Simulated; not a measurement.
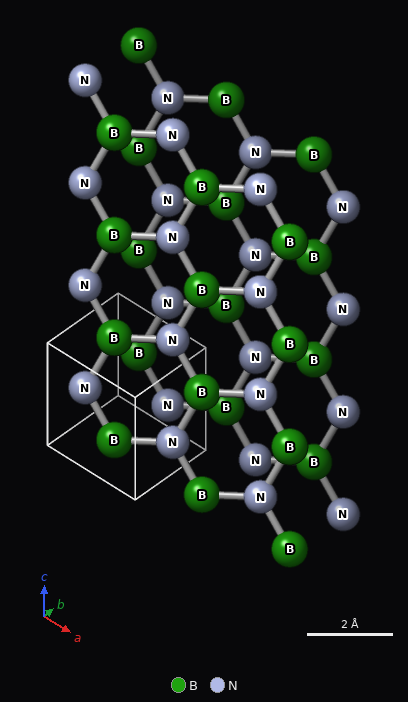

*The structure as given in the input (ball-and-stick view of the cell of the calculation, set on other vectors, repeated 3 × 1 × 4, seen slightly off an axis).*

Near neighbours in the crystal (not all of them lie inside the picture): B has 3 N at 1.41 Å; N has 3 B at 1.41 Å.

## BN: single-point calculation

- system: BN (P2₁/m, 4 atoms in the cell)
- method: DFT PBEsol, scalar-relativistic, plane waves, PAW, PAW set soft_1, no spin polarisation

The structure derives from an entry of the Crystallography Open Database.

Input file:
```yaml
crystal:
  lattice:
    - [2.445313034, 0.0, 0.0]
    - [-1.222656517, 2.1177032076, 0.0]
    - [0.0, 0.0, 7.3625894532]
  atoms:
    - { symbol: B, position: [0.229330428, 0.6666666667, 0.25] }
    - { symbol: B, position: [0.770669572, 0.3333333333, 0.75] }
    - { symbol: "N", position: [0.43728574, 0.6666666667, 0.75] }
    - { symbol: "N", position: [0.56271426, 0.3333333333, 0.25] }
basis:
  ecutwfc: 520.0
kpoints:
  mp_grid: { grid: [12, 12, 4] }
hamiltonian:
  xc: pbesol
  pseudopotentials: { kind: paw, paw: { folder: soft_1 } }
scf:
  occupations: { method: gaussian, width: 0.05 }
output:
  forces: true
  stress: true
  eigenvalues: true
  write_density: true
  write_potential: true
  elf: true
  volumetric_format: npy
```

Hardware: 1 thread of AMD EPYC (Zen 5), 64 GiB of memory available, shared host.

Launched with:
```bash
dft run input.yaml --threads 1 --pin off --max-ram 2048MiB --backend cpu --events-out ev --progress --plain --runs-dir out
```

The program's output:
```
Warning: [file] the record states the generating functional pbe (its physics header spells it `PBE`), which answers neither for hamiltonian.xc's functional nor for the pbesol family's — results may be inconsistent (PPs are generated against a specific XC)
Warning: [file] the record states the generating functional pbe (its physics header spells it `PBE`), which answers neither for hamiltonian.xc's functional nor for the pbesol family's — results may be inconsistent (PPs are generated against a specific XC)
Engine: dft, x86_64-unknown-linux-gnu
Pseudopotentials: kind: paw
Pseudopotential: B, paw, valence charge 3, recommended cutoff 420 eV (normal), [file]
Pseudopotential: N, paw, valence charge 5, recommended cutoff 420 eV (normal), [file]
Functional definition: PBEsol
  exchange = pbesol_x
  correlation = pbesol_c
Crystal: 4 atoms, lattice volume = 38.127 Å³
Basis set: ecut = 520 eV, 1041 PW (Γ), exchange–correlation on 40×40×120 points (8 copies of the dense FFT grid, shifted against one another)
Bands: 12, of which v1, the nominal top of the filled ones, is band 8 counted from 1 (7 counted from 0)
Symmetry: 4 space group operations
Space group: P21/m (ITA 11), of the structure as read, at distance tolerance 3.4e-5 Å
k-points: 222 of 576
Non-local potential: B, projectors of the file, l = 0: 2, l = 1: 2, l = 2: 1
Non-local potential: N, projectors of the file, l = 0: 2, l = 1: 2, l = 2: 1
PAW form: soft (Blöchl's): semilocal exchange-correlation on the pseudo side does not see the compensation charge
PAW frozen core: B, regenerated for the run's functional, and the local potential with it (the file was generated under x = pbe(κ = 0.804, μ = 0.2195149727645171), c = pbe(β = 0.06672455060314922))
PAW frozen core: N, regenerated for the run's functional, and the local potential with it (the file was generated under x = pbe(κ = 0.804, μ = 0.2195149727645171), c = pbe(β = 0.06672455060314922))
PAW one-centre angular grid: B, 110 points (default); XC on 64 Gauss nodes
PAW one-centre angular grid: N, 110 points (default); XC on 64 Gauss nodes
Initial density: superposition of atomic densities (chi_scale 0.1, normalization cell, long waves kept (reshape's long-wave potential 0.02 eV rms))
Initial wavefunctions: pseudopotential atomic-orbital guess
Functional: x = pbesol(κ = 0.804, μ = 0.12345679012345678), c = pbesol(β = 0.046)
SCF iter   1: F=—  HF=-1070.563949 eV  |F-HF|=—  |Δ(HF+E_count)|=         —  Δρ=1.48e-1  dr2=8.34e0  ethr=3.10e-3  ⟨swp⟩=5.8  Hψ=16261  notcnv=0
preconditioner: auto → none  [insulator: Δε(μ)=5.753 eV  Ē_g=17.651 eV  σ=0.050 eV  W_gap=1.00  n_scr=4 (ndim 8)  ℏωp=24.1 eV  f_vac=0.000  D(μ)=0.00/eV (n_scr^D=0)  ε∞_Penn≈2.9]
SCF iter   2: F=—  HF=-1067.703603 eV  |F-HF|=—  |Δ(HF+E_count)|=    2.86e0  Δρ=6.72e-2  dr2=9.01e-1  ethr=3.10e-3  ⟨swp⟩=3.3  Hψ=8171  notcnv=0
SCF iter   3: F=—  HF=-1067.449363 eV  |F-HF|=—  |Δ(HF+E_count)|=   2.54e-1  Δρ=2.16e-2  dr2=9.83e-2  ethr=3.10e-3  ⟨swp⟩=2.4  Hψ=6181  notcnv=0
SCF iter   4: F=—  HF=-1067.435164 eV  |F-HF|=—  |Δ(HF+E_count)|=   1.42e-2  Δρ=9.45e-3  dr2=2.01e-2  ethr=6.14e-4  ⟨swp⟩=1.8  Hψ=3768  notcnv=0
SCF iter   5: F=—  HF=-1067.431707 eV  |F-HF|=—  |Δ(HF+E_count)|=   3.46e-3  Δρ=1.79e-3  dr2=6.72e-4  ethr=1.26e-4  ⟨swp⟩=3.0  Hψ=5317  notcnv=0
SCF iter   6: F=—  HF=-1067.431670 eV  |F-HF|=—  |Δ(HF+E_count)|=   3.76e-5  Δρ=2.53e-4  dr2=1.52e-5  ethr=4.20e-6  ⟨swp⟩=2.2  Hψ=4446  notcnv=0
SCF iter   7: F=—  HF=-1067.431665 eV  |F-HF|=—  |Δ(HF+E_count)|=   5.25e-6  Δρ=1.55e-5  dr2=6.20e-8  ethr=6.25e-10  ⟨swp⟩=8.5  Hψ=22921  notcnv=0
SCF iter   8: F=-1067.431665 eV  HF=-1067.431665 eV  |F-HF|=7.73e-12  |Δ(HF+E_count)|=   7.02e-9  Δρ=5.85e-7  dr2=8.70e-11  ethr=3.88e-10  ⟨swp⟩=5.4  Hψ=15387  notcnv=0
SCF 1 converged in 8 iterations: F = -1067.431665 eV  dr2 = 8.70e-11
  greatest PAW one-centre occupation: 0.807 electrons in one spin orbital (limit 2), on the N atom at site 3 (counted from 0), in its partial waves of l = 0
```

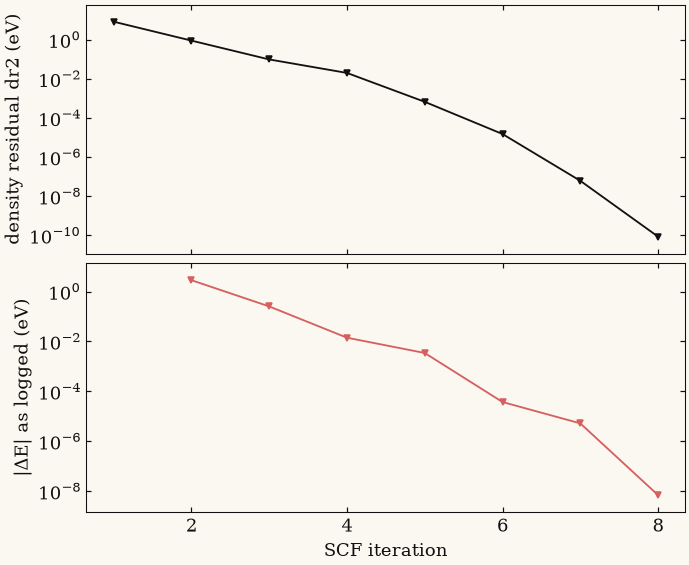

*Convergence of the self-consistent field: density residual dr2 and size of the energy change against the SCF iteration.*

The residual falls at every step.

```
SCF converged after 8 iterations
Free energy (F): -1067.431665 eV
Harris-Foulkes:  -1067.431665 eV  (|F-HF|=7.73e-12)
Internal energy: -1067.431665 eV  (E = F + TS)
E sigma→0 (E₀):  -1067.431665 eV
Fermi energy:    6.150608 eV
--- Per-component energies (eV) ---
  E_band       = -52.270872
  E_kinetic    = 368.730198
  E_local      = -789.987316  (includes V_loc(G=0)·N_el)
  E_nonlocal   = 87.766543
  E_hartree    = 278.845971
  E_xc         = -183.676958
  E_vxc        = -227.608727  (∫ρ·V_xc dr)
  E_paw        = -399.224496  (= ΣΔE_a)
  E_vpaw       = -48.863201  (= ΣTr[D̂ρ^β])
  E_aug_tail   = -0.000087  (compensation charges beyond the density's cutoff)
  E_ewald      = -429.971139
  E_core_change = 0.085619  (= ΣΔE_core)
  E_smearing   = -0.000000  (= −TS)
  E_closure    = -0.000000  (closes the sum)
  Σ components = -1067.431665   (vs F -1067.431665, Δ=0.00e0)
--- Forces (eV/Å), atoms counted from 1 ---
  atom   1  B      0.00897422     0.00321942     0.00000000
  atom   2  B     -0.00897422    -0.00321942    -0.00000000
  atom   3  N     -0.00066322     0.00924755     0.00000000
  atom   4  N      0.00066322    -0.00924755    -0.00000000
  max |Σ_I F_I| component: 0.00e0 eV/Å
--- Stress (GPa, compression-positive) ---
       25.487885      -0.059567       0.000000
       -0.059567      25.496613       0.000000
        0.000000       0.000000      -0.095089
  P = ⅓ Tr σ = 16.9631 GPa (169.631 kbar)
--- Band table (eV; the first three rows and the last of 222) ---
  k-point 0: bands = ["-14.0809", "-13.9533", "-2.2301", "-0.9960", "2.8064", "2.8091", "2.8096", "2.8167", "8.5630", "13.0331", "16.1785", "16.2066"]
  k-point 1: bands = ["-14.0627", "-13.9725", "-2.0731", "-1.2067", "2.8073", "2.8093", "2.8099", "2.8154", "9.0843", "12.0880", "16.1855", "16.2069"]
  k-point 2: bands = ["-14.0180", "-14.0180", "-1.6659", "-1.6659", "2.8085", "2.8085", "2.8124", "2.8124", "10.4308", "10.4308", "16.2024", "16.2024"]
  k-point 221: bands = ["-10.6896", "-10.6896", "-5.1530", "-5.1530", "-0.2040", "-0.2040", "3.0354", "3.0354", "8.8394", "8.8394", "14.5801", "14.5801"]
```

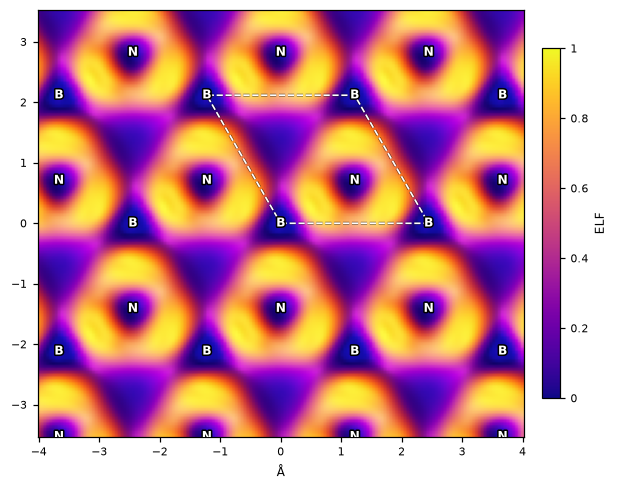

*Electron localisation function on the (010) plane of the conventional cell.*

The section cuts through B and N sites. B–N (1.41 Å): the ELF peaks at about 0.95 between the atoms (a polar covalent bond). In a PAW calculation such maps are meaningful between the atoms, not at the nuclei.

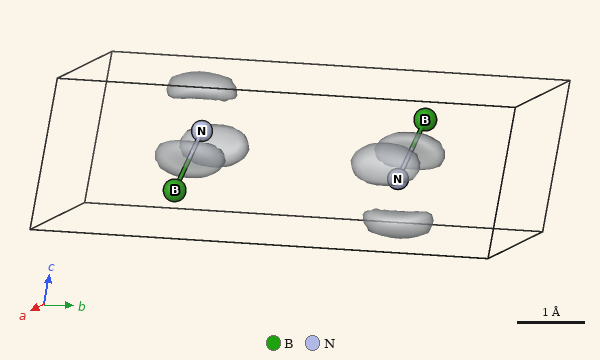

*Isosurface of the electron localisation function at 0.85 (grey), seen slightly off an axis. Core shells and regions of very low density are left out. Sticks mark near contacts. The outline is the cell set on symmetry axes.*

Results in brief:

| quantity | value |
| --- | --- |
| outcome | converged |
| space group (tolerance 0.01 Å) | P2₁/m (11) |
| electrons treated | 16 |
| free energy | −1067.4317 eV |
| Fermi energy | 6.151 eV |
| gap on the k-point mesh | 4.06 eV |
| pressure | 16.96 GPa |
| largest force (length of the vector) | 0.010 eV/Å |
| wall time | 4.5 s |
| peak memory | 0.45 GiB |

Remarks:

Warnings of the run: the PAW datasets were made with another functional.
